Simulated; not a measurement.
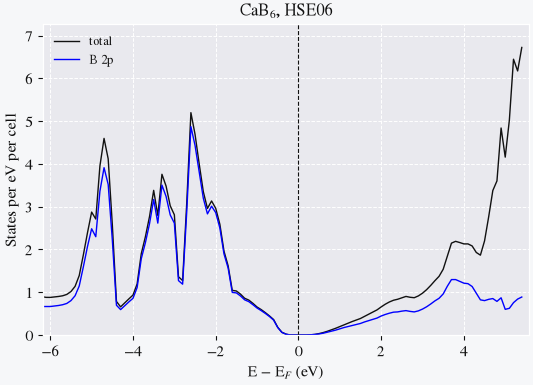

Density of states. Energies are counted from the Fermi level. The partial curves are projected on Löwdin-orthogonalised atomic shells; they sum to less than the total at higher energies, where shells without a projector contribute.

System: CaB₆, space group Pm-3m, 7 atoms in the cell.

```cif
data_structure
_symmetry_space_group_name_H-M 'Pm-3m'
_symmetry_Int_Tables_number 221
_cell_length_a 4.1477
_cell_length_b 4.1477
_cell_length_c 4.1477
_cell_angle_alpha 90.000
_cell_angle_beta 90.000
_cell_angle_gamma 90.000
_cell_volume 71.36
loop_
_atom_site_label
_atom_site_type_symbol
_atom_site_symmetry_multiplicity
_atom_site_Wyckoff_symbol
_atom_site_fract_x
_atom_site_fract_y
_atom_site_fract_z
_atom_site_occupancy
Ca1 Ca 1 b 0.50000 0.50000 0.50000 1
B1 B 6 e 0.00000 0.00000 0.29821 1
```

DFT HSE06, scalar-relativistic, plane waves, PAW, no spin polarisation, 6×6×6 k mesh, Gaussian smearing of 0.01 eV.

Metal or insulator, going by the density of states?

Answer. There is a gap; over the k points computed it is 0.37 eV.

Which states form the top of the valence band?

Answer. By projected weight, the top eV of the valence band is B 2p almost alone.

Run time: the HSE06 single point behind this (7 atoms in its input) took 8.2 min (wall time) on 2 threads of Arm Neoverse V1, with a peak memory of 1.9 GiB. Launch command: `dft run input.yaml --threads 2 --pin off --max-ram 5120MiB --backend cpu --events-out ev --progress --plain --runs-dir out`. The host was shared with other jobs. The program was a development build.
